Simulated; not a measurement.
**ZrO2 (Cubic zirconia): converging an optical spectrum**

Numerical settings are varied one series at a time, to find where the response of ZrO2 (Cubic zirconia) stops changing and what that costs.

Main program and level: unnamed code; DFT, PBE, plane-wave PAW, default files, scalar-relativistic, independent-particle optical response without local fields.

The database entry behind the starting cell differs from later determinations by our own check (about 0.5 % short), so it need not match the best structure at ambient conditions.

### Step 1. Set-up

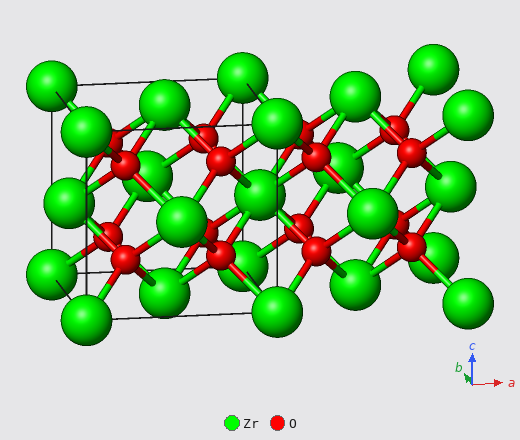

The starting structure, seen slightly off an axis (zirconium green, oxygen red). 2×1×1 cells are drawn. This picture shows the conventional cell, with its axes. Some periodic images of atoms are drawn too.

### Step 2. Ground state and bands

The self-consistent density comes first; it also tells whether there is a gap, which decides the occupations and the need for a Drude term.

input.yaml

```yaml
crystal:
  lattice:
    - [0.0, 2.535, 2.535]
    - [2.535, 0.0, 2.535]
    - [2.535, 2.535, 0.0]
  atoms:
    - { symbol: Zr, position: [0.0, 0.0, 0.0] }
    - { symbol: O, position: [0.75, 0.75, 0.75] }
    - { symbol: O, position: [0.25, 0.25, 0.25] }
kpoints:
  mp_grid: { grid: [8, 8, 8] }
  band_path:
    path:
      - [[0.0, 0.0, 0.0], [0.5, 0.0, 0.5], [0.5, 0.25, 0.75], [0.375, 0.375, 0.75], [0.0, 0.0, 0.0], [0.5, 0.5, 0.5], [0.625, 0.25, 0.625], [0.5, 0.25, 0.75], [0.5, 0.5, 0.5], [0.375, 0.375, 0.75]]
      - [[0.625, 0.25, 0.625], [0.5, 0.0, 0.5]]
    npoints: 5
scf:
  occupations: { method: fermi_dirac, width: 0.05 }
  n_extra_bands: 7
hamiltonian:
  xc: pbe
  pseudopotentials: { kind: paw }
output:
  forces: true
  stress: true
  populations: true
  write_bands: true
```

Started as:

```sh
$ dft run input.yaml --threads 4 --pin off --max-ram 8192MiB --backend cpu --events-out ev --progress --plain --runs-dir out
```

Output:

```text
[...]
Crystal: 3 atoms, lattice volume = 32.581 Å³
Basis set: ecut = 420 eV, 609 PW (Γ), exchange–correlation on 48×48×48 points (8 copies of the dense FFT grid, shifted against one another)
Bands: 19, of which v1, the nominal top of the filled ones, is band 12 counted from 1 (11 counted from 0)
[...]
Space group: Fm-3m (ITA 225), of the structure as read, at distance tolerance 3.2e-5 Å
k-points: 29 of 512
[...]
preconditioner: auto → none  [insulator: Δε(μ)=3.425 eV  Ē_g=19.681 eV  σ=0.050 eV  W_gap=1.00  n_scr=14 (ndim 8)  ℏωp=30.5 eV  f_vac=0.023  D(μ)=0.00/eV (n_scr^D=0)  ε∞_Penn≈3.4]
[...]
SCF 1 converged in 6 iterations: F = -5323.801652 eV  dr2 = 1.53e-9
[...]
SCF converged after 6 iterations
Free energy (F): -5323.801652 eV
[...]
Fermi energy:    14.061087 eV
[...]
```

The job ended after 2.2 s (4 threads of Arm Neoverse V1, shared host; peak memory 0.31 GiB).

There is a gap, 3.39 eV on the path, so no carriers' term is needed. The cell is left with a pressure of 6.8 GPa, as it stands unrelaxed at this level.

### Step 3. Spectrum

The spectrum is a sum over vertical transitions between filled and empty bands at the fixed density, so many empty bands are needed.

input.yaml, the sections that differ from step 2:

```yaml
kpoints:
  mp_grid: { grid: [8, 8, 8] }
scf:
  occupations: { method: fixed }
output:
  optics:
    e_range: [0, 15]
    de: 0.05
    sigma: 0.15
    nscf_kmesh: { grid: [12, 12, 12] }
    bands: { spectra_wanted_up_to: 15 }
# crystal, hamiltonian: as in step 2
```

Output:

```text
[...]
Crystal: 3 atoms, lattice volume = 32.581 Å³
Basis set: ecut = 420 eV, 609 PW (Γ)
Bands: 16, of which v1, the nominal top of the filled ones, is band 12 counted from 1 (11 counted from 0)
[...]
k-points: 29 of 512
[...]
SCF 1 converged in 8 iterations: F = -5323.801809 eV  dr2 = 8.06e-13
[...]
SCF converged after 8 iterations
Free energy (F): -5323.801809 eV
[...]
Fermi energy:    12.345567 eV
[...]
(head of the table of spectra)
# eps_inf(xx yy zz) = 5.902549 5.902549 5.902549
# eps_inf_bands = all
# eps_inf_summed_bands(xx yy zz) = 5.804199 5.804199 5.804199
# eps_inf_completed(xx yy zz) = 5.902549 5.902549 5.902549
# k_sum = mesh_cells
# eps2_relative_error = 0.0063
# eps_inf_relative_error = 0.0037
# f_sum_n_eff(xx yy zz) = 16.307385 16.307385 16.307385 of n_electrons = 24.000000
# f_sum_n_eff_momentum_only(xx yy zz) = 15.461046 15.461046 15.461046
# n_bands = 27
# n_bands_set_by = photon_energy
# valid_up_to_ev = 25.371687
# evaluated_top_ev = 76.750000
# all_electron_strengths = true
# band_completion = completed
# lanczos_steps = 9
# wanted_up_to_ev = 15.000000
# change_inside_cells = 0.0008 (estimated)
```

Run time: 6.3 s. Hardware: 4 threads; peak memory 0.66 GiB.

Table of Im ε, any direction by photon energy; read off at these points:

| photon energy (eV) | Im ε, any direction |
| --- | --- |
| 3.0 | 0 |
| 4.0 | 1.36 |
| 5.0 | 3.93 |
| 6.0 | 5.10 |
| 7.0 | 7.00 |
| 8.0 | 12.1 |
| 8.2 | 12.2 |
| 9.0 | 7.59 |
| 10.0 | 4.40 |
| 11.0 | 3.49 |
| 12.0 | 1.57 |
| 13.0 | 0.412 |
| 14.0 | 0.412 |
| 15.0 | 0.790 |

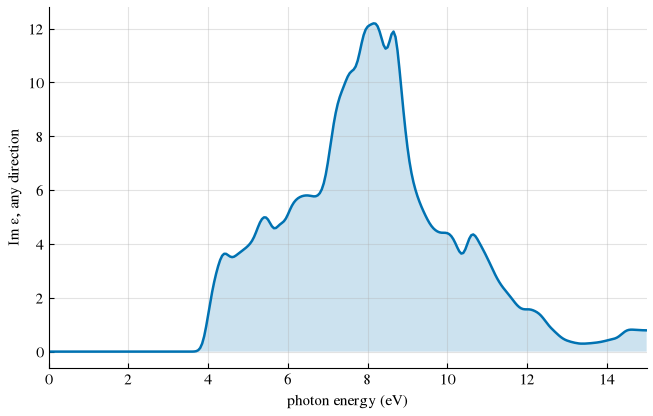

Im ε, any direction against photon energy.

The Im ε, any direction has its highest peak at 8.15 eV. 

### Step 4. K-mesh of the sum at mesh points

A plain sum over mesh points converges slowly, because sharp features of the joint density of states are sampled at few places.

Edit input.yaml of step 3 so:

```diff
@@ -21,3 +21,4 @@
     sigma: 0.15
-    nscf_kmesh: { grid: [12, 12, 12] }
+    nscf_kmesh: { grid: [5, 5, 5] }
+    kdotp_interpolation: "off"
     bands: { spectra_wanted_up_to: 15 }
```

The other runs of the series differ from it in this setting alone.

| k-mesh of the sum at mesh points | electronic dielectric constant ε∞, mean over x, y and z (by symmetry where fewer were run) | against the last (%) | curve against the last (%) | time | memory (GiB) |
| --- | --- | --- | --- | --- | --- |
| 5×5×5 | 5.905 | +0.06 | 34.4 | 2.1 s | 0.29 |
| 6×6×6 | 5.904 | +0.05 | 28.3 | 1.9 s | 0.3 |
| 8×8×8 | 5.902 | +0.00 | 15.8 | 2.5 s | 0.31 |
| 11×11×11 | 5.901 | +0.00 | 6.4 | 3.5 s | 0.34 |
| 15×15×15 | 5.901 | +0.00 | 3.6 | 6.3 s | 0.42 |
| 20×20×20 | 5.901 | +0.00 | 0.0 | 11 s | 0.56 |

The curve's departure is the area between Im ε of a run and of the last, over the area under the last, as far as both reach. Times are for 4 threads of Arm Neoverse V1, shared host.

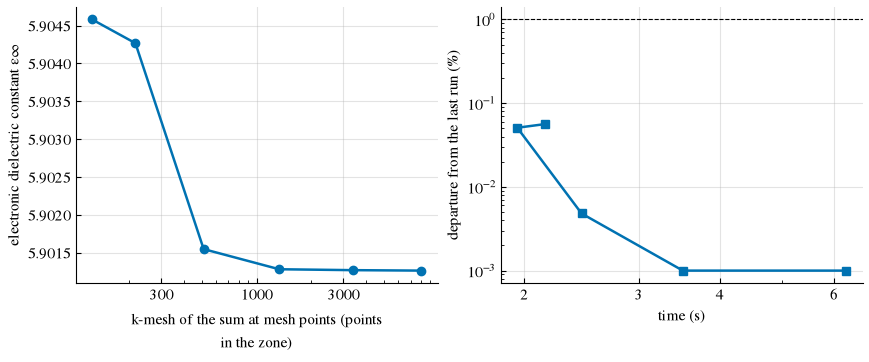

The result against the k-mesh of the sum at mesh points, and its departure from the last run against time; the dashed line marks 1 %.

The Im ε has structure finer than the step of the table below, so its rows give means over 0.5 eV, whole bins alone (the curve runs from 0 to 15 eV). Peaks (eV: height): 5×5×5 5.30: 8.20, 5.75: 5.92, 6.30: 9.71, 7.25: 14.4, 7.80: 16.3, 8.95: 14.2, 10.20: 5.95; 11×11×11 6.30: 7.75, 8.15: 13.6; 20×20×20 8.15: 12.3.

The runs together. The Im ε by photon energy; means over each step:

| photon energy (eV) | 5×5×5 | 11×11×11 | 20×20×20 |
| --- | --- | --- | --- |
| 3.0 | 0 | 0 | 0 |
| 3.5 | 0.0599 | 0.00885 | 0.00470 |
| 4.0 | 1.73 | 1.38 | 1.44 |
| 4.5 | 2.69 | 3.53 | 3.54 |
| 5.0 | 4.35 | 4.09 | 3.98 |
| 5.5 | 5.68 | 4.78 | 4.79 |
| 6.0 | 4.27 | 4.96 | 5.13 |
| 6.5 | 5.61 | 5.82 | 5.77 |
| 7.0 | 6.47 | 7.39 | 7.24 |
| 7.5 | 13.0 | 10.1 | 10.1 |
| 8.0 | 9.72 | 11.9 | 11.9 |
| 8.5 | 9.63 | 11.5 | 11.6 |
| 9.0 | 12.1 | 7.81 | 7.95 |
| 9.5 | 2.72 | 4.95 | 4.96 |
| 10.0 | 4.43 | 4.52 | 4.30 |
| 10.5 | 4.55 | 3.77 | 4.01 |
| 11.0 | 3.21 | 3.62 | 3.46 |
| 11.5 | 2.11 | 2.13 | 2.20 |
| 12.0 | 1.53 | 1.59 | 1.59 |
| 12.5 | 1.18 | 1.06 | 1.07 |
| 13.0 | 0.346 | 0.450 | 0.431 |
| 13.5 | 0.282 | 0.303 | 0.303 |
| 14.0 | 0.639 | 0.452 | 0.416 |
| 14.5 | 0.645 | 0.659 | 0.734 |

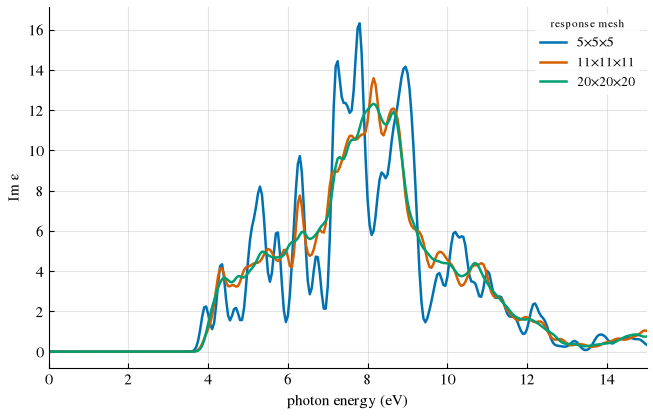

Im ε, plotted against photon energy.

Even the cheapest run, 5×5×5, lies within 1 % of the last. The whole curve is within 5 % from 15×15×15 on.

### Step 5. K-mesh with k·p interpolation

Interpolation inside the mesh's cells should converge on much coarser meshes.

Edit input.yaml of step 4 so:

```diff
@@ -21,4 +21,3 @@
     sigma: 0.15
-    nscf_kmesh: { grid: [5, 5, 5] }
-    kdotp_interpolation: "off"
+    nscf_kmesh: { grid: [4, 4, 4] }
     bands: { spectra_wanted_up_to: 15 }
```

The other runs of the series differ from it in this setting alone.

| k-mesh with k·p interpolation | electronic dielectric constant ε∞, mean over x, y and z (by symmetry where fewer were run) | against the last (%) | main peak (eV) | curve against the last (%) | time | memory (GiB) |
| --- | --- | --- | --- | --- | --- | --- |
| 4×4×4 | 5.906 | +0.06 | 8.17 | 0.5 | 2.4 s | 0.47 |
| 6×6×6 | 5.904 | +0.03 | 8.16 | 0.1 | 3 s | 0.49 |
| 8×8×8 | 5.903 | +0.01 | 8.16 | 0.0 | 4.3 s | 0.53 |
| 12×12×12 | 5.903 | +0.01 | 8.16 | 0.1 | 6.3 s | 0.66 |
| 16×16×16 | 5.902 | +0.00 | 8.16 | 0.0 | 11 s | 0.87 |

Times are for 4 threads of Arm Neoverse V1, shared host.

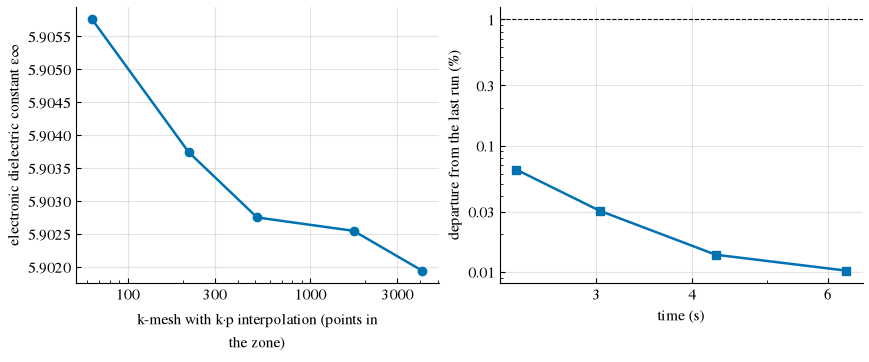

The result against the k-mesh with k·p interpolation, and its departure from the last run against time; the dashed line marks 1 %.

The runs together. Table of Im ε by photon energy; read off at these points:

| photon energy (eV) | 4×4×4 | 8×8×8 | 16×16×16 |
| --- | --- | --- | --- |
| 3.50 | 2.0e-5 | 2.2e-5 | 2.2e-5 |
| 4.00 | 1.39 | 1.37 | 1.37 |
| 4.50 | 3.63 | 3.61 | 3.61 |
| 5.00 | 3.90 | 3.93 | 3.93 |
| 5.50 | 4.94 | 4.90 | 4.90 |
| 6.00 | 5.08 | 5.10 | 5.10 |
| 6.50 | 5.83 | 5.79 | 5.79 |
| 7.00 | 7.06 | 7.01 | 7.01 |
| 7.50 | 10.3 | 10.2 | 10.2 |
| 8.00 | 12.0 | 12.1 | 12.1 |
| 8.15 | 12.2 | 12.2 | 12.2 |
| 8.50 | 11.3 | 11.3 | 11.3 |
| 9.00 | 7.62 | 7.59 | 7.58 |
| 9.50 | 4.92 | 4.91 | 4.91 |
| 10.00 | 4.40 | 4.41 | 4.41 |
| 10.50 | 4.01 | 4.00 | 4.00 |
| 11.00 | 3.50 | 3.48 | 3.48 |
| 11.50 | 2.18 | 2.19 | 2.19 |
| 12.00 | 1.58 | 1.57 | 1.57 |
| 12.50 | 1.05 | 1.06 | 1.06 |
| 13.00 | 0.415 | 0.411 | 0.411 |

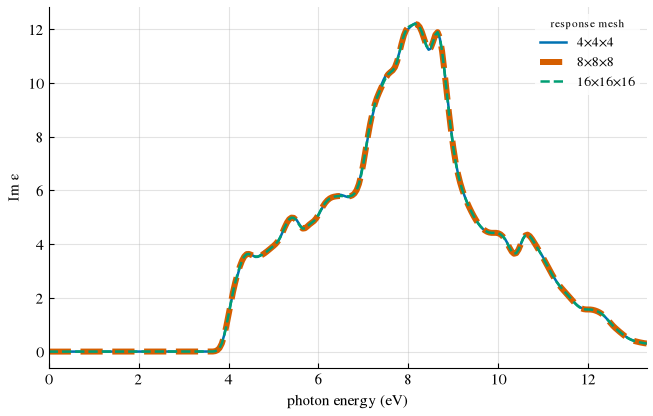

Im ε, plotted against photon energy.

Even the cheapest run, 4×4×4, lies within 1 % of the last. The whole curve is within 5 % from 4×4×4 on. The curve of that run is given only to 13 eV.

### Step 6. Number of bands

Each empty band adds transitions at higher energy and a little to the static response.

Edit input.yaml of step 5 so:

```diff
@@ -21,3 +21,3 @@
     sigma: 0.15
-    nscf_kmesh: { grid: [4, 4, 4] }
-    bands: { spectra_wanted_up_to: 15 }
+    nscf_kmesh: { grid: [12, 12, 12] }
+    bands: { spectra_wanted_up_to: 6 }
```

The other runs of the series differ from it in this setting alone.

| number of bands | ε∞ from the summed bands alone | against the last (%) | time | memory (GiB) |
| --- | --- | --- | --- | --- |
| 18 bands | 5.304 | -9.88 | 5.3 s | 0.57 |
| 22 bands | 5.65 | -4.01 | 5.6 s | 0.63 |
| 27 bands | 5.804 | -1.38 | 6.3 s | 0.66 |
| 35 bands | 5.849 | -0.62 | 6.4 s | 0.74 |
| 56 bands | 5.886 | +0.00 | 7.9 s | 0.82 |

Times are for 4 threads of Arm Neoverse V1, shared host.

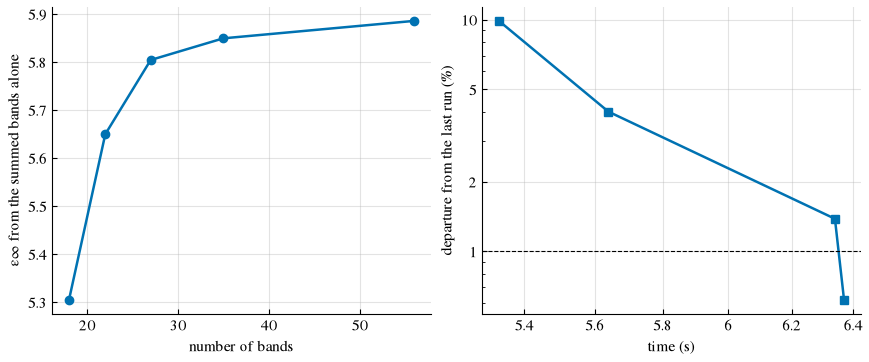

The result against the number of bands, and its departure from the last run against time; the dashed line marks 1 %.

The runs together. The Im ε, 18 bands = 27 bands = 56 bands by photon energy; read off at these points:

| photon energy (eV) | Im ε, 18 bands = 27 bands = 56 bands |
| --- | --- |
| 3.5 | 2.2e-5 |
| 4.0 | 1.37 |
| 4.5 | 3.58 |
| 5.0 | 3.93 |
| 5.5 | 4.91 |
| 6.0 | 5.09 |
| 6.5 | 5.80 |
| 7.0 | 6.99 |
| 7.5 | 10.2 |

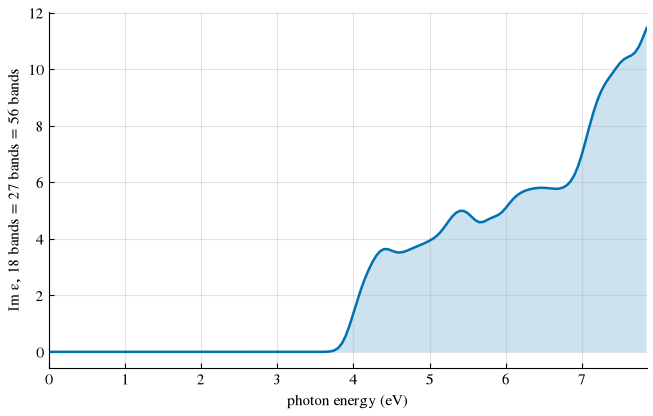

Im ε, 18 bands = 27 bands = 56 bands against photon energy.

From 35 bands on, the result stays within 1 % of the last run, at 81 % of its time. With the program's estimate for the higher bands added, the runs give 5.902 to 5.908, so the estimate removes most of this error.

### Step 7. Basis size

The basis has to describe filled and empty states alike.

Edit input.yaml of step 6 so:

```diff
@@ -16,2 +16,4 @@
   pseudopotentials: { kind: paw }
+basis:
+  ecutwfc: 230.0
 output:
@@ -22,2 +24,2 @@
     nscf_kmesh: { grid: [12, 12, 12] }
-    bands: { spectra_wanted_up_to: 6 }
+    bands: { spectra_wanted_up_to: 15 }
```

The other runs of the series differ from it in this setting alone.

| basis size | electronic dielectric constant ε∞, mean over x, y and z (by symmetry where fewer were run) | against the last (%) | main peak (eV) | curve against the last (%) | time | memory (GiB) |
| --- | --- | --- | --- | --- | --- | --- |
| 230 eV | 6.038 | +2.30 | 8.21 | 8.7 | 4.4 s | 0.64 |
| 290 eV | 5.933 | +0.51 | 8.13 | 2.3 | 4.8 s | 0.65 |
| 360 eV | 5.905 | +0.04 | 8.16 | 0.3 | 5.4 s | 0.67 |
| 420 eV | 5.903 | -0.00 | 8.16 | 0.0 | 6.3 s | 0.66 |
| 520 eV | 5.902 | -0.00 | 8.16 | 0.0 | 7.6 s | 0.69 |
| 670 eV | 5.903 | +0.00 | 8.16 | 0.0 | 10 s | 0.72 |

Times are for 4 threads of Arm Neoverse V1, shared host.

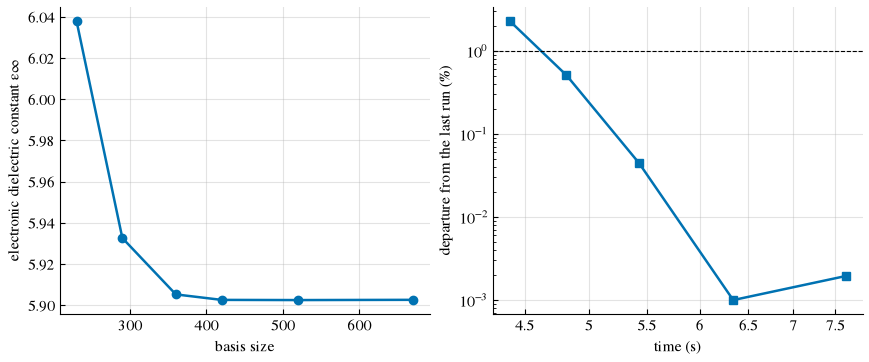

The result against the basis size, and its departure from the last run against time; the dashed line marks 1 %.

From 290 eV on, the result stays within 1 % of the last run, at 48 % of its time. The whole curve is within 5 % from 290 eV on.

### Step 8. K-mesh of the static perturbation run

This series holds local fields and the functional's kernel, unlike the sums above. Perturbation theory needs no empty bands, but the field response converges with the mesh more slowly than the energy.

input.yaml, the sections that differ from step 7:

```yaml
kpoints:
  mp_grid: { grid: [4, 4, 4] }
dielectric:
  field_mesh: kpoints
# crystal, scf, hamiltonian: as in step 7
# basis: removed
# output: removed
```

The other runs of the series differ from it in this setting alone.

| k-mesh of the static perturbation run | electronic dielectric constant ε∞, mean over x, y and z (by symmetry where fewer were run) | against the last (%) | time | memory (GiB) |
| --- | --- | --- | --- | --- |
| 4×4×4 | 5.565 | -3.69 | 1.1 s | 0.32 |
| 6×6×6 | 5.762 | -0.29 | 2.5 s | 0.34 |
| 8×8×8 | 5.777 | -0.02 | 3.4 s | 0.39 |
| 10×10×10 | 5.778 | +0.00 | 4.7 s | 0.46 |

Times are for 4 threads of Arm Neoverse V1, shared host.

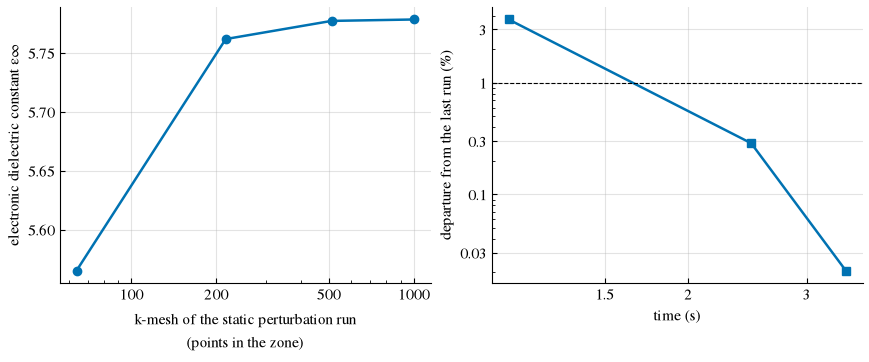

The result against the k-mesh of the static perturbation run, and its departure from the last run against time; the dashed line marks 1 %.

From 6×6×6 on, the result stays within 1 % of the last run, at 53 % of its time.

### Step 9. Summary of results

```json
{
  "k-mesh of the sum at mesh points": "5×5×5 (5.905, 2.1 s)",
  "k-mesh with k·p interpolation": "4×4×4 (5.906, 2.4 s)",
  "number of bands": "35 bands (5.849, 6.4 s)",
  "basis size": "290 eV (5.933, 4.8 s)",
  "k-mesh of the static perturbation run": "6×6×6 (5.762, 2.5 s)"
}
```

Settings that hold the static response within 1 %: number of bands (summed bands alone): 35 bands; k-mesh of the static perturbation run: 6×6×6; basis size: 290 eV; k-mesh with k·p interpolation: 4×4×4; k-mesh of the sum at mesh points: 5×5×5. The static response is most sensitive to the number of bands (summed bands alone), where the cheapest run is off by 9.9 %. For the whole curve within 5 %: k-mesh of the sum at mesh points: 15×15×15; basis size: 290 eV. Converging each setting alone doesn't prove that they hold together. Convergence concerns the numerics only. In the base spectrum excitons and phonon-assisted transitions are missing, and so are local fields; PBE gaps are as a rule too small, which pulls the onset down and ε∞ up. In the base run ε includes the program's bounded estimate of what the bands above those summed add.

[Logs are printed without paths, hosts, clocks, repeated set-up lines and the standing remarks that a program may print on its own settings, such as how far it seeks lower states.]

[Hosts, paths, dates, database ids (printed as entryN), source tags and the programs' standing remarks are cut or masked in the printed files.]
